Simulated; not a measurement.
# PW (Pnma): electron–phonon coupling and resistivity, part 2 of 3

How good a conductor is PW (Pnma) when only phonons scatter, and how much computing does the answer need?

DFT PBEsol, scalar-relativistic, plane waves, PAW; PAW set soft_1.

So far. Step 3 (Relaxing cell and atoms): The largest force is now 8.6e-4 eV/Å and the largest stress component 0.037 GPa. Step 4 (Tight relaxation): The largest force is now 5.7e-4 eV/Å and the largest stress component 3.0e-4 GPa, small enough for phonons. The relaxed cell has a, b, c = 5.688, 3.227, 6.223 Å (conventional setting).

## Step 5: Electron–phonon run: q 2×3×2, k 6×9×4, scattering 8×12×8

Phonons, couplings and the Boltzmann equation in one run.

input.yaml

```yaml
crystal:
  lattice:
    - [5.6878416164, 0.0, 0.0]
    - [0.0, 3.2266435202, 0.0]
    - [0.0, 0.0, 6.2228042216]
  atoms:
    - { symbol: P, position: [0.818297603, 0.75, 0.5649239723] }
    - { symbol: P, position: [0.181702397, 0.25, 0.4350760277] }
    - { symbol: P, position: [0.681702397, 0.25, 0.0649239723] }
    - { symbol: P, position: [0.318297603, 0.75, 0.9350760277] }
    - { symbol: W, position: [-0.0132852968, 0.75, 0.1880296913] }
    - { symbol: W, position: [0.0132852968, 0.25, 0.8119703087] }
    - { symbol: W, position: [0.5132852968, 0.25, 0.6880296913] }
    - { symbol: W, position: [0.4867147032, 0.75, 0.3119703087] }
kpoints:
  mp_grid: { grid: [6, 9, 4] }
hamiltonian:
  xc: pbesol
  pseudopotentials: { kind: paw, paw: { folder: soft_1 }, xc_functional: pbe }
scf:
  occupations: { method: methfessel_paxton, width: 0.2 }
output:
  eigenvalues: true
phonons:
  method: dfpt
  qmesh: [2, 3, 2]
  temperatures: { t_max: 1000, t_step: 50 }
  qpath:
    path:
      - [[0.0, 0.0, 0.0], [0.5, 0.0, 0.0], [0.5, 0.5, 0.0], [0.0, 0.5, 0.0], [0.0, 0.0, 0.0], [0.0, 0.0, 0.5], [0.5, 0.0, 0.5], [0.5, 0.5, 0.5], [0.0, 0.5, 0.5], [0.0, 0.0, 0.5]]
      - [[0.5, 0.0, 0.0], [0.5, 0.0, 0.5]]
    npoints: 6
  electrical_resistivity:
    mesh: [8, 12, 8]
    temperatures: [20.0, 50.0, 80.0, 100.0, 150.0, 200.0, 273.0, 300.0, 400.0, 500.0, 600.0, 800.0]
  superconductivity: { mesh: [8, 12, 8] }
```

Run with:

```bash
dft run input.yaml --threads 16 --pin off --max-ram 92160MiB --backend cuda --events-out ev --progress --plain --runs-dir out --max-vram 78GiB
```

Numbers of over 12 decimals in the logs are rounded to 6 here.

Output:

```text
Warning: phonons: the dynamical matrix that this run interpolates holds no multipole term above the dipole-dipole one, and a site of this crystal is no centre of inversion, so its interpolated transverse optical and acoustic branches and sound speeds can stay off near Gamma, and the density of states and the thermodynamics with them. What a run solves at a wave vector of phonons.qpoints, Gamma apart, where the deck admits one, is free of this, and under fd what a larger phonons.supercell samples
[...]
Crystal: 8 atoms, lattice volume = 114.205 Å³
Basis set: ecut = 420 eV, 2241 PW (Γ), exchange–correlation on 80×48×96 points (8 copies of the dense FFT grid, shifted against one another)
Bands: 46, of which v1, the nominal top of the filled ones, is band 38 counted from 1 (37 counted from 0)
Symmetry: 8 space group operations
k-points: 60 of 216
[...]
SCF iter   1: F=—  HF=-43995.199713 eV  |F-HF|=—  |Δ(HF+E_count)|=         —  Δρ=5.06e-2  dr2=2.70e0  ethr=3.10e-3  ⟨swp⟩=5.9  Hψ=11355  notcnv=0
[...]
SCF iter   2: F=—  HF=-43994.547974 eV  |F-HF|=—  |Δ(HF+E_count)|=   6.52e-1  S|Δr|=    0.00e0  Δρ=2.95e-2  dr2=8.54e-1  ethr=3.10e-3  ⟨swp⟩=2.0  Hψ=3631  notcnv=0
[...]
SCF iter   9: F=-43994.249922 eV  HF=-43994.249922 eV  |F-HF|=1.46e-11  |Δ(HF+E_count)|=  1.09e-10  S|Δr|=    0.00e0  Δρ=8.75e-8  dr2=9.38e-12  ethr=1.00e-12  ⟨swp⟩=4.9  Hψ=14420  notcnv=0
SCF 1 converged in 9 iterations: F = -43994.249922 eV  dr2 = 9.38e-12
[...]
SCF iter   1: F=—  HF=-43994.249756 eV  |F-HF|=—  |Δ(HF+E_count)|=         —  Δρ=2.69e-7  dr2=5.22e-11  ethr=3.50e-8  ⟨swp⟩=4.3  Hψ=20084  notcnv=0
eigensolver tolerance schedule: the retry pair's looser diagonalisation over-reported the residual by 510719.37 of it (diagonalisation noise at an unbounded share of the residual, at the tolerance the schedule requests for it); recorded, not acted on — ethr = c·dr2/N_el stays at c = 1.0e-1
[...]
SCF iter   2: F=—  HF=-43994.249922 eV  |F-HF|=—  |Δ(HF+E_count)|=   1.65e-4  S|Δr|=    0.00e0  Δρ=1.16e-7  dr2=1.26e-11  ethr=1.00e-12  ⟨swp⟩=3.4  Hψ=6764  notcnv=0
[...]
SCF 2 converged in 3 iterations: F = -43994.249922 eV  dr2 = 6.83e-12
[...]
SCF 3 converged in 9 iterations: F = -43994.249922 eV  dr2 = 9.51e-12
[...]
SCF converged after 9 iterations
[...]
Hall coefficient in a weak field at 50 K (a third of the trace): -1.135e-10 m³/C (how far it moves between the two finest meshes is not known); by each state's relaxation time: -1.111e-10 m³/C; by a constant relaxation time: -1.441e-10 m³/C
  mean free path at 80 K (of a tensor a third of its trace): 39.7 nm by what each carries, 34.5 by the Fermi surface alone
[...]
the resistivity times a path that all electrons share, by the Fermi surface of the deck's mesh alone (a third of the trace): 1.866e-15 Ω·m²
  not converged in the mesh (λ; λ_tr; the resistivity at 20 K by 32.80 %; the resistivity at 50 K by 42.07 %; the resistivity at 80 K by 44.23 %; the resistivity at 100 K by 44.64 %; the resistivity at 150 K by 44.37 %; the resistivity at 200 K by 43.20 %; the resistivity at 273 K by 40.95 %; the resistivity at 300 K by 40.10 %; the resistivity at 400 K by 37.31 %; the resistivity at 500 K by 35.13 %; the resistivity [...]
  vibrations of 12 cells: unjudged by the run; compare a larger repeat
  the changes of the potential over all sites missed a rigid shift's by 0.00 % (the site terms' by 0.03 %)
  at the force constants' own smearing the fine mesh and the k-points of their solves give squared frequencies that differ by 4.0 % of the larger at the most, at (0, 0, 0)
--- Superconductivity: potentials and phonons of a 2×3×2 supercell ---
           mesh         λ    ħω_log (meV)  μ* declared at (meV)
         8×12×8    0.4108          19.575               25.189
          4×6×4    0.4735          19.763               25.386
  λ by the species' shares of the modes' patterns: P 0.1040, W 0.3068
  with the Fermi level up to 53.0 meV (the hardest mode) off, states and modes as they are: density of states 1.5059 to 1.5924 /eV of one spin and cell, λ 0.4099 to 0.4370
  transition temperature on the deck's mesh (K), isotropic and anisotropic, restricted to the Fermi surface (FSR) and over the full bandwidth (FBW), and the last with the density of states resolved in a narrower window:
        μ*   McMillan   Allen–Dynes      iso. FSR      iso. FBW    aniso. FSR    aniso. FBW  narrow window
      0.08      1.677         1.708         1.529         1.532         1.624         1.627          1.628
      0.10      1.106         1.125         0.982         0.985         1.063         1.066          1.066
      0.12      0.674         0.684         0.587         0.590         0.652         0.655          0.654
      0.13      0.506         0.514         0.439         0.442         0.496         0.500          0.498
      0.14      0.369         0.374         0.320         0.323         0.369         0.373          0.371
      0.16      0.175         0.177         0.155         0.158         0.188         0.192          0.191
      0.20      0.020         0.020    none_found    none_found    none_found    none_found     none_found
  none_found: no transition down to 0.1 K
  isotope coefficients −∂ln Tc/∂ln M under μ* = 0.13, the force constants as they are, of the isotropic transitions restricted to the Fermi surface and over the full bandwidth: P -0.059 and -0.059, W 0.303 and 0.303
  gaps at the Fermi level over the full bandwidth under μ* = 0.1, 0.267 K: 0.099 to 0.215 meV
[...]
not converged in the mesh (λ, the transition temperature): between neighbouring meshes, the two finest first, λ moves by 15.26 % and the anisotropic transition temperature over the full bandwidth at μ* = 0.13 by 134.62 %; converged means that the two finest part by at most 2.00 % and 5.00 %
  vibrations of 12 cells: unjudged by the run; compare a larger repeat
[...]
```

It took 2 min on 1 × NVIDIA GB200 with 16 threads of Arm Neoverse V2, shared host; peak memory 6.7 GiB.

Reading the cycles: dr2 is the Hartree energy of the density residual (eV), the measure of convergence; HF is the Harris–Foulkes estimate of the energy, which meets the free energy F at convergence.

Numbers from this step:

* zero point energy: 0.3724 eV/cell
* share of imaginary modes: 0
* highest frequency on the path or at a solved wavevector: 427.9 cm⁻¹
* Debye temperature (second moment): 515 K
* resistivity at 300 K: 40.54 μΩ cm, mean of the axes
* coupling constant λ: 0.4108
* density of states at the Fermi level: 1.506 states/eV a spin and cell
* log mean phonon energy ħω_log: 19.58 meV
* transport coupling constant λ_tr: 0.4084, 0.4273, 0.4234 (xx, yy, zz)
* Drude plasma energy: 4.269, 3.559, 2.839 eV (xx, yy, zz)
* resistivity times mean free path: 12.55, 17.5, 25.93 × 10⁻¹⁶ Ω m² (xx, yy, zz)
* second-moment phonon energy ħω₂: 25.19 meV

The Eliashberg function α²F has structure finer than the step of the table below, so its rows give means over 2.5 meV, whole bins alone (the curve runs from 0.207 to 52.7 meV). Peaks (meV: height): α²F 12.62: 0.25, 18.41: 0.388, 19.24: 0.435, 38.68: 0.274, 40.75: 0.201, 49.44: 0.240; α²F tr 12.62: 0.284, 18.41: 0.403, 19.24: 0.445, 38.27: 0.258, 40.75: 0.194, 49.44: 0.253.

Eliashberg function α²F against phonon energy; means over each step:

| phonon energy (meV) | α²F | α²F tr |
| --- | --- | --- |
| 2.5 | 3.3e-4 | 1.3e-4 |
| 5.0 | 0.00293 | 0.00192 |
| 7.5 | 0.0108 | 0.00961 |
| 10.0 | 0.0363 | 0.0368 |
| 12.5 | 0.167 | 0.187 |
| 15.0 | 0.162 | 0.173 |
| 17.5 | 0.261 | 0.274 |
| 20.0 | 0.291 | 0.292 |
| 22.5 | 0.116 | 0.113 |
| 25.0 | 7.9e-4 | 6.8e-4 |
| 27.5 | 0 | 0 |
| 30.0 | 0 | 0 |
| 32.5 | 0 | 0 |
| 35.0 | 0 | 0 |
| 37.5 | 0.137 | 0.147 |
| 40.0 | 0.174 | 0.154 |
| 42.5 | 0.0714 | 0.0680 |
| 45.0 | 0.0749 | 0.0703 |
| 47.5 | 0.118 | 0.109 |
| 50.0 | 0.170 | 0.167 |

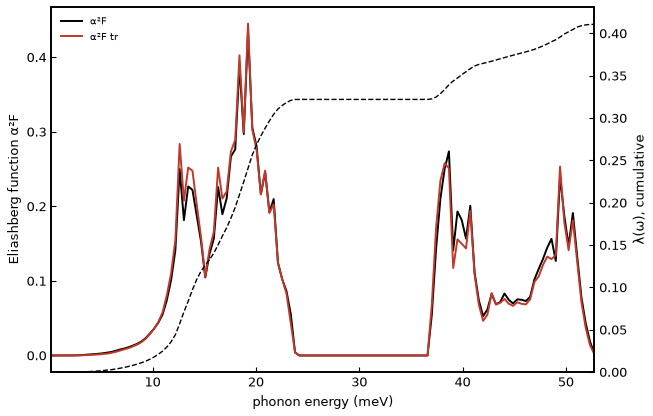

Eliashberg function α²F against phonon energy. The dashed line is the running λ.

Resistivity, by row:

| T (K) | ρ_xx (μΩ cm) | ρ_yy | ρ_zz | ρ by Ziman's lowest order, mean | ρ by relaxation times, mean | within 2 % of the coarser mesh |
| --- | --- | --- | --- | --- | --- | --- |
| 20 | 0.01623 | 0.02651 | 0.04522 | 0.05814 | 0.03375 | no |
| 50 | 0.9664 | 1.532 | 2.283 | 2.128 | 1.57 | no |
| 80 | 3.329 | 5.273 | 7.915 | 6.199 | 5.31 | no |
| 100 | 5.188 | 8.183 | 12.35 | 9.263 | 8.249 | no |
| 150 | 10.15 | 15.8 | 23.97 | 17.3 | 16.04 | no |
| 200 | 15.23 | 23.46 | 35.59 | 25.39 | 23.93 | no |
| 273 | 22.53 | 34.42 | 52.08 | 36.98 | 35.2 | no |
| 300 | 25.2 | 38.4 | 58.04 | 41.2 | 39.29 | no |
| 400 | 34.97 | 52.92 | 79.56 | 56.58 | 54.14 | no |
| 500 | 44.69 | 67.24 | 100.5 | 71.76 | 68.73 | no |
| 600 | 54.47 | 81.53 | 121.2 | 86.93 | 83.23 | no |
| 800 | 74.49 | 110.5 | 162.2 | 117.9 | 112.4 | no |

By its own test the run is not converged in the mesh. λ = 0.411 and 40.5 μΩ cm at 300 K. The run's own test puts 40 % between its two finest meshes on the component of the resistivity at 300 K that moves most, so it is not converged. By the run's own test λ moves by 15 % between its two finest scattering meshes.

## Step 6: Resistivity: q 2×4×2, k 6×12×6, scattering 12×16×8

The next rung changes the q mesh, which sets the reach of the force constants and couplings; the k mesh of the density and its response; the scattering mesh, which samples the Fermi surface.

input.yaml, as its differences from that of step 5:

```diff
@@ -15,3 +15,3 @@
 kpoints:
-  mp_grid: { grid: [6, 9, 4] }
+  mp_grid: { grid: [6, 12, 6] }
 hamiltonian:
@@ -25,3 +25,3 @@
   method: dfpt
-  qmesh: [2, 3, 2]
+  qmesh: [2, 4, 2]
   temperatures: { t_max: 1000, t_step: 50 }
@@ -33,4 +33,4 @@
   electrical_resistivity:
-    mesh: [8, 12, 8]
+    mesh: [12, 16, 8]
     temperatures: [20.0, 50.0, 80.0, 100.0, 150.0, 200.0, 273.0, 300.0, 400.0, 500.0, 600.0, 800.0]
-  superconductivity: { mesh: [8, 12, 8] }
+  superconductivity: { mesh: [12, 16, 8] }
```

Output:

```text
[...]
Crystal: 8 atoms, lattice volume = 114.205 Å³
Basis set: ecut = 420 eV, 2241 PW (Γ), exchange–correlation on 80×48×96 points (8 copies of the dense FFT grid, shifted against one another)
Bands: 46, of which v1, the nominal top of the filled ones, is band 38 counted from 1 (37 counted from 0)
Symmetry: 8 space group operations
k-points: 112 of 432
[...]
SCF iter   1: F=—  HF=-43995.194099 eV  |F-HF|=—  |Δ(HF+E_count)|=         —  Δρ=5.06e-2  dr2=2.71e0  ethr=3.10e-3  ⟨swp⟩=5.9  Hψ=21176  notcnv=0
[...]
SCF iter   2: F=—  HF=-43994.542144 eV  |F-HF|=—  |Δ(HF+E_count)|=   6.52e-1  S|Δr|=    0.00e0  Δρ=2.95e-2  dr2=8.56e-1  ethr=3.10e-3  ⟨swp⟩=2.0  Hψ=6780  notcnv=0
[...]
SCF iter   9: F=-43994.243990 eV  HF=-43994.243990 eV  |F-HF|=1.46e-11  |Δ(HF+E_count)|=  2.33e-10  S|Δr|=    0.00e0  Δρ=8.39e-8  dr2=8.39e-12  ethr=1.00e-12  ⟨swp⟩=4.7  Hψ=26056  notcnv=0
SCF 1 converged in 9 iterations: F = -43994.243990 eV  dr2 = 8.39e-12
[...]
SCF iter   2: F=—  HF=-43994.243990 eV  |F-HF|=—  |Δ(HF+E_count)|=   2.34e-4  S|Δr|=    0.00e0  Δρ=1.10e-7  dr2=1.66e-11  ethr=1.00e-12  ⟨swp⟩=3.2  Hψ=11903  notcnv=0
[...]
SCF 2 converged in 3 iterations: F = -43994.243990 eV  dr2 = 7.98e-12
[...]
SCF 3 converged in 9 iterations: F = -43994.243990 eV  dr2 = 8.54e-12
[...]
SCF converged after 9 iterations
[...]
vibrations of 16 cells: unjudged by the run; compare a larger repeat
[...]
--- Superconductivity: potentials and phonons of a 2×4×2 supercell ---
           mesh         λ    ħω_log (meV)  μ* declared at (meV)
        12×16×8    0.4251          19.401               24.992
          6×8×4    0.4164          19.608               25.324
  λ by the species' shares of the modes' patterns: P 0.1057, W 0.3194
[...]
0.08      1.935         1.974         1.770         1.775         1.871         1.877          1.876
      0.10      1.314         1.338         1.170         1.172         1.258         1.260          1.261
      0.12      0.831         0.844         0.724         0.724         0.797         0.798          0.799
      0.13      0.639         0.649         0.554         0.553         0.619         0.618          0.620
      0.14      0.478         0.486         0.414         0.412         0.471         0.470          0.471
      0.16      0.243         0.246         0.213         0.211         0.254         0.253          0.254
      0.20      0.035         0.035    none_found    none_found    none_found    none_found     none_found
  none_found: no transition down to 0.1 K
[...]
vibrations of 16 cells: unjudged by the run; compare a larger repeat
[...]
```

Elapsed: 3 min, on 1 × NVIDIA GB200 with 16 threads; peak memory 8.3 GiB; 23 min of CPU time.

This step gave:

```yaml
zero_point_energy: 0.3713 eV/cell
highest_frequency_on_the_path_or_at_a_solved_wavevector: 426.9 cm⁻¹
debye_temperature_second_moment: 513 K
resistivity_at_300_k: 40.07 μΩ cm, mean of the axes
coupling_constant_lambda: 0.4251
density_of_states_at_the_fermi_level: 1.566 states/eV a spin and cell
log_mean_phonon_energy_omega_log: 19.4 meV
transport_coupling_constant_lambda_tr: 0.4248, 0.4422, 0.4307 (xx, yy, zz)
drude_plasma_energy: 4.292, 3.815, 2.804 eV (xx, yy, zz)
resistivity_times_mean_free_path: 12.09, 16.03, 26.88 × 10⁻¹⁶ Ω m² (xx, yy, zz)
second_moment_phonon_energy_omega: 24.99 meV
```

Solved on the 2×4×2 mesh alone; all other wavevectors are interpolated. Phonon branches along the path, in cm⁻¹:

| point | branch 1 | branch 2 | branch 3 | branch 4 | branch 21 | branch 22 | branch 23 | branch 24 |
| --- | --- | --- | --- | --- | --- | --- | --- | --- |
| Γ | 0 | 0 | 0 | 128 | 380 | 410 | 420 | 427 |
| X | 94 | 94 | 105 | 105 | 393 | 393 | 415 | 415 |
| S | 102 | 102 | 102 | 102 | 397 | 397 | 397 | 397 |
| Y | 100 | 100 | 125 | 125 | 401 | 401 | 406 | 406 |
| Γ | 0 | 0 | 0 | 128 | 380 | 410 | 420 | 427 |
| Z | 82 | 82 | 96 | 96 | 398 | 398 | 418 | 418 |
| U | 98 | 98 | 120 | 120 | 402 | 402 | 408 | 408 |
| R | 98 | 98 | 98 | 98 | 406 | 406 | 406 | 406 |
| T | 95 | 95 | 107 | 107 | 406 | 406 | 408 | 408 |
| Z | 82 | 82 | 96 | 96 | 398 | 398 | 418 | 418 |
| jump to X | 94 | 94 | 105 | 105 | 393 | 393 | 415 | 415 |
| U | 98 | 98 | 120 | 120 | 402 | 402 | 408 | 408 |

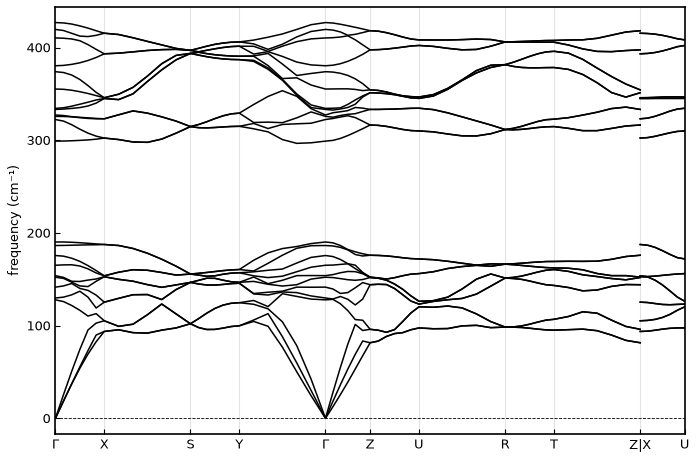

Phonon branches along the path.

The Eliashberg function α²F has structure finer than the step of the table below, so its rows give means over 2.5 meV, whole bins alone (the curve runs from 0.207 to 52.8 meV). Peaks (meV: height): α²F 12.62: 0.251, 18.42: 0.396, 19.25: 0.434, 38.70: 0.274, 49.46: 0.240; α²F tr 12.62: 0.278, 18.42: 0.415, 19.25: 0.443, 38.70: 0.256, 49.46: 0.250.

The Eliashberg function α²F by phonon energy; means over each step:

| phonon energy (meV) | α²F | α²F tr |
| --- | --- | --- |
| 2.5 | 4.3e-4 | 1.5e-4 |
| 5.0 | 0.00291 | 0.00201 |
| 7.5 | 0.0108 | 0.00970 |
| 10.0 | 0.0380 | 0.0376 |
| 12.5 | 0.186 | 0.206 |
| 15.0 | 0.163 | 0.170 |
| 17.5 | 0.268 | 0.281 |
| 20.0 | 0.294 | 0.297 |
| 22.5 | 0.123 | 0.117 |
| 25.0 | 0.00114 | 9.8e-4 |
| 27.5 | 0 | 0 |
| 30.0 | 0 | 0 |
| 32.5 | 0 | 0 |
| 35.0 | 0 | 0 |
| 37.5 | 0.137 | 0.146 |
| 40.0 | 0.179 | 0.159 |
| 42.5 | 0.0704 | 0.0683 |
| 45.0 | 0.0744 | 0.0707 |
| 47.5 | 0.115 | 0.106 |
| 50.0 | 0.174 | 0.172 |

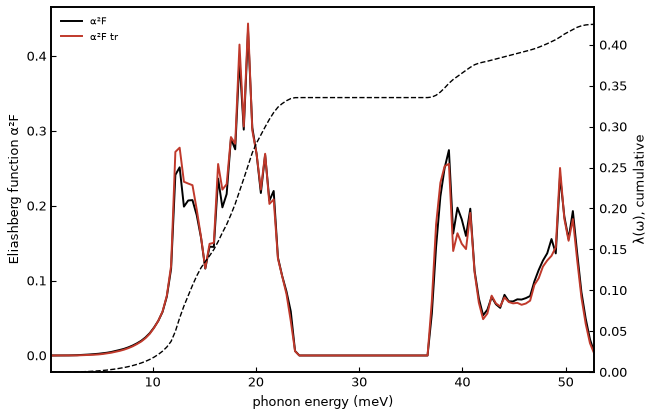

Eliashberg function α²F against phonon energy. The dashed line is the running λ.

Phonon-limited, linearised Boltzmann equation on a 12x16x8 mesh. The resistivity by temperature; values in μΩ cm:

| temperature (K) | along x | along y | along z |
| --- | --- | --- | --- |
| 20 | 0.0170 | 0.0236 | 0.0468 |
| 50 | 1.00 | 1.41 | 2.41 |
| 80 | 3.44 | 4.79 | 8.30 |
| 100 | 5.34 | 7.40 | 12.9 |
| 150 | 10.4 | 14.2 | 25.0 |
| 200 | 15.5 | 21.1 | 37.1 |
| 273 | 22.8 | 31.0 | 54.1 |
| 300 | 25.5 | 34.6 | 60.2 |
| 400 | 35.2 | 47.8 | 82.1 |
| 500 | 44.8 | 60.9 | 103 |
| 600 | 54.4 | 74.2 | 124 |
| 800 | 74.0 | 102 | 166 |

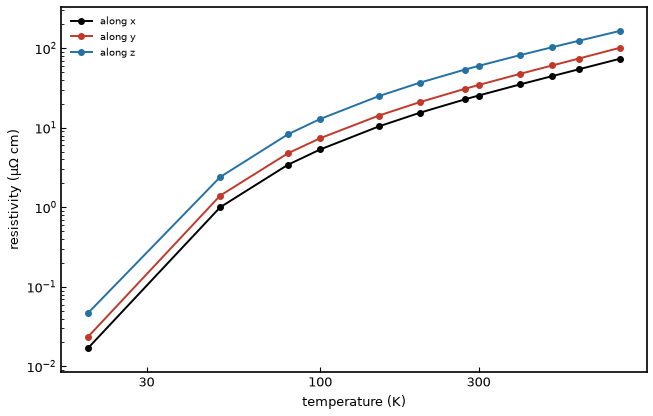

Resistivity against temperature.

Resistivity, by row:

| T (K) | ρ_xx (μΩ cm) | ρ_yy | ρ_zz | ρ by Ziman's lowest order, mean | ρ by relaxation times, mean | within 2 % of the coarser mesh |
| --- | --- | --- | --- | --- | --- | --- |
| 20 | 0.01696 | 0.02355 | 0.04684 | 0.05872 | 0.03353 | no |
| 50 | 1.003 | 1.406 | 2.407 | 2.138 | 1.585 | no |
| 80 | 3.436 | 4.789 | 8.301 | 6.199 | 5.338 | no |
| 100 | 5.342 | 7.402 | 12.92 | 9.242 | 8.274 | no |
| 150 | 10.4 | 14.23 | 25.02 | 17.19 | 16.03 | no |
| 200 | 15.52 | 21.11 | 37.07 | 25.17 | 23.84 | no |
| 273 | 22.83 | 30.97 | 54.06 | 36.56 | 34.96 | no |
| 300 | 25.49 | 34.57 | 60.16 | 40.69 | 38.97 | no |
| 400 | 35.18 | 47.76 | 82.09 | 55.75 | 53.52 | no |
| 500 | 44.77 | 60.91 | 103.3 | 70.62 | 67.79 | no |
| 600 | 54.39 | 74.21 | 124.2 | 85.52 | 82 | no |
| 800 | 74.01 | 101.7 | 165.8 | 116.1 | 110.8 | no |

Some points of the scattering mesh along the symmetry lines, up to three branches each (those of largest λ), at most 39 rows; the frequencies are those of the scattering step, which can differ from the solved and plainly interpolated ones; single rows converge slowly. Mode couplings:

| q1 | q2 | q3 | branch | ħω (meV) | λ_q | half width (meV) |
| --- | --- | --- | --- | --- | --- | --- |
| 0.5 | 0.4375 | 0 | 3 | 13.54 | 0.0888 | 0.0801 |
| 0.5 | 0.4375 | 0 | 4 | 13.54 | 0.0888 | 0.0801 |
| 0.5 | 0.4375 | 0 | 7 | 18.02 | 0.0609 | 0.0973 |
| 0 | 0.125 | 0 | 1 | 4.72 | 0.0556 | 0.0061 |
| 0 | 0.125 | 0 | 9 | 19.64 | 0.0544 | 0.103 |
| 0 | 0.125 | 0 | 11 | 23.13 | 0.0559 | 0.147 |
| 0.5 | 0.0625 | 0.5 | 1 | 12.06 | 0.0402 | 0.0288 |
| 0.5 | 0.0625 | 0.5 | 2 | 12.06 | 0.0402 | 0.0288 |
| 0.5 | 0.0625 | 0.5 | 11 | 21.37 | 0.0321 | 0.0721 |
| 0 | 0.5 | 0.5 | 1 | 11.93 | 0.0419 | 0.0293 |
| 0 | 0.5 | 0.5 | 3 | 13.34 | 0.0462 | 0.0404 |
| 0 | 0.5 | 0.5 | 4 | 13.34 | 0.0462 | 0.0404 |
| 0.5 | 0 | 0.5 | 1 | 12.13 | 0.0489 | 0.0354 |
| 0.5 | 0 | 0.5 | 2 | 12.13 | 0.0489 | 0.0354 |
| 0.5 | 0 | 0.5 | 11 | 21.4 | 0.0399 | 0.0899 |

The Eliashberg function α²F has structure finer than the step of the table below, so its rows give means over 2.5 meV, whole bins alone (the curve runs from 0.207 to 52.8 meV). Peaks (meV: height): α²F 12.62: 0.251, 18.42: 0.396, 19.25: 0.434, 38.70: 0.274, 49.46: 0.240; P 38.70: 0.254, 39.53: 0.186, 40.77: 0.181, 49.46: 0.227, 50.70: 0.184; W 12.62: 0.232, 18.42: 0.377, 19.25: 0.408, 20.90: 0.258.

Eliashberg function α²F against phonon energy; means over each step:

| phonon energy (meV) | α²F | P | W |
| --- | --- | --- | --- |
| 2.5 | 4.3e-4 | 5.5e-5 | 3.7e-4 |
| 5.0 | 0.00291 | 4.0e-4 | 0.00252 |
| 7.5 | 0.0108 | 0.00140 | 0.00940 |
| 10.0 | 0.0380 | 0.00431 | 0.0336 |
| 12.5 | 0.186 | 0.0149 | 0.171 |
| 15.0 | 0.163 | 0.0113 | 0.152 |
| 17.5 | 0.268 | 0.0140 | 0.254 |
| 20.0 | 0.294 | 0.0144 | 0.280 |
| 22.5 | 0.123 | 0.00376 | 0.119 |
| 25.0 | 0.00114 | 2.3e-5 | 0.00111 |
| 27.5 | 0 | 0 | 0 |
| 30.0 | 0 | 0 | 0 |
| 32.5 | 0 | 0 | 0 |
| 35.0 | 0 | 0 | 0 |
| 37.5 | 0.137 | 0.125 | 0.0116 |
| 40.0 | 0.179 | 0.167 | 0.0117 |
| 42.5 | 0.0704 | 0.0655 | 0.00490 |
| 45.0 | 0.0744 | 0.0700 | 0.00447 |
| 47.5 | 0.115 | 0.109 | 0.00572 |
| 50.0 | 0.174 | 0.165 | 0.00870 |

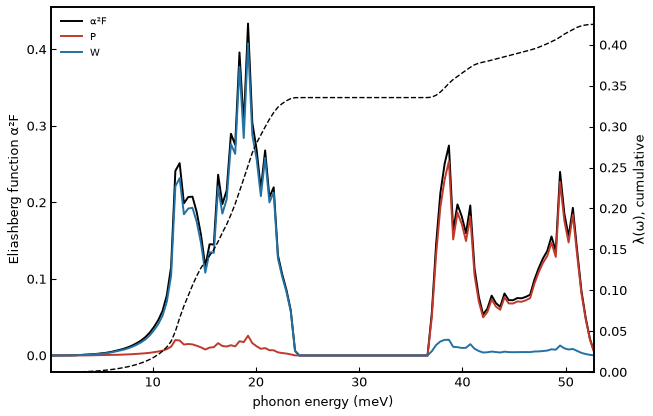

Eliashberg function α²F against phonon energy. The dashed line is the running λ.

λ by element:

| share in the modes' patterns | λ |
| --- | --- |
| P | 0.1057 |
| W | 0.3194 |

λ by pair of elements:

| motions of the sites of | λ |
| --- | --- |
| P-P | 0.1369 |
| P-W | -0.06865 |
| W-W | 0.3568 |

(Part 2 of 3 ends here.)

[Logs are printed without paths, hosts, clocks, repeated set-up lines and the standing remarks that a program may print on its own settings, such as how far it seeks lower states.]

[Hosts, paths, dates, database ids (printed as entryN), source tags and the programs' standing remarks are cut or masked in the printed files.]
